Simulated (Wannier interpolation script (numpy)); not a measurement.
# The intrinsic anomalous Hall effect of GaFe₃

GaFe₃, cubic, space group Fm3̄m (No. 225), a = 5.783 Å. The ferromagnetic state has a spin moment of 6.65 μB a primitive cell. Bands with spin–orbit coupling from PBE in Quantum ESPRESSO were turned into Wannier functions on 4 × 4 × 4 k-points and interpolated to 96 × 96 × 96 for the sum, with Fermi occupations at 300 K. Moments lie along a cube edge. Positive values count along the magnetisation (the majority spins point the other way).

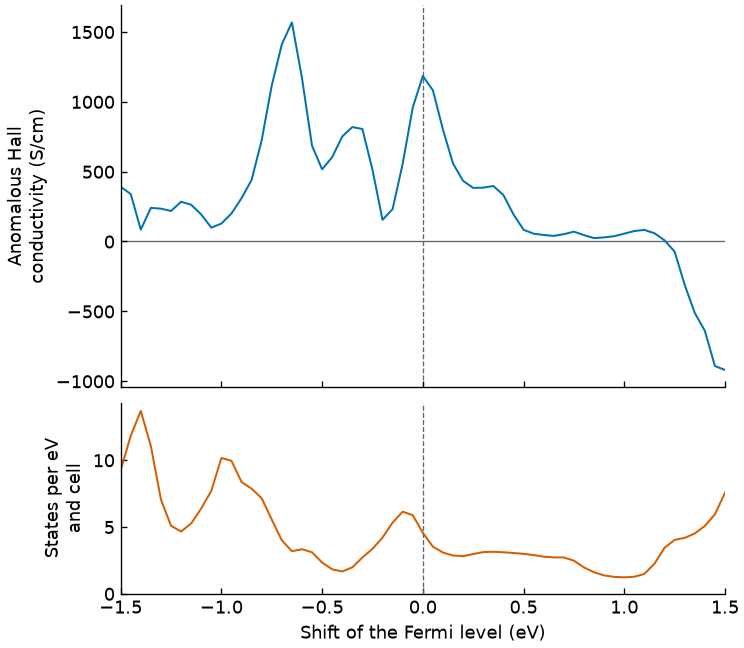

At the Fermi level the anomalous Hall conductivity is 1180 S/cm. A shift by up to 0.1 eV either way takes it anywhere between 556 and 1180 S/cm. The sign changes at about +1.20 eV. The curve lies farthest from zero at −0.65 eV, with 1570 S/cm. The unnamed code, with its own potentials, gives 1160 S/cm for the same cell. Small kinks in the curve can come from the finite mesh. The lower panel shows the density of states on the same axis. Moving along the axis means filling or emptying the same bands, so it only hints at what an alloy would do. What impurities add to the effect isn't part of this sum.

The value at the Fermi level (S/cm) on finer and finer k meshes:

| mesh | at 0 K | at 300 K |
| --- | --- | --- |
| 28 × 28 × 28 | 1325 | 1144 |
| 64 × 64 × 64 | 1391 | 1125 |
| 96 × 96 × 96 | 1426 | 1184 |

Values given without a source come from calculations.

Wall times in the study that this comes from, which may hold more runs than are used here (PBE, spin-orbit, GaFe3, 4 atoms, cutoff 1047.6 eV), on shared hosts:

| program | run | k-mesh | hardware | wall time |
| --- | --- | --- | --- | --- |
| Quantum ESPRESSO's pw.x | SCF | 6×6×6 | 16 MPI ranks of Arm Neoverse N1 | 1.8 min |
| Quantum ESPRESSO's pw.x | states at fixed density | 4×4×4 | 16 MPI ranks of Arm Neoverse N1 | 3.5 min |
| Wannier interpolation script | sums over meshes up to 96×96×96 | 4×4×4 | 16 threads of Arm Neoverse N1 | 4.8 min |

Each time is that of one step. Some steps read the files of earlier runs, which need not all be listed here.
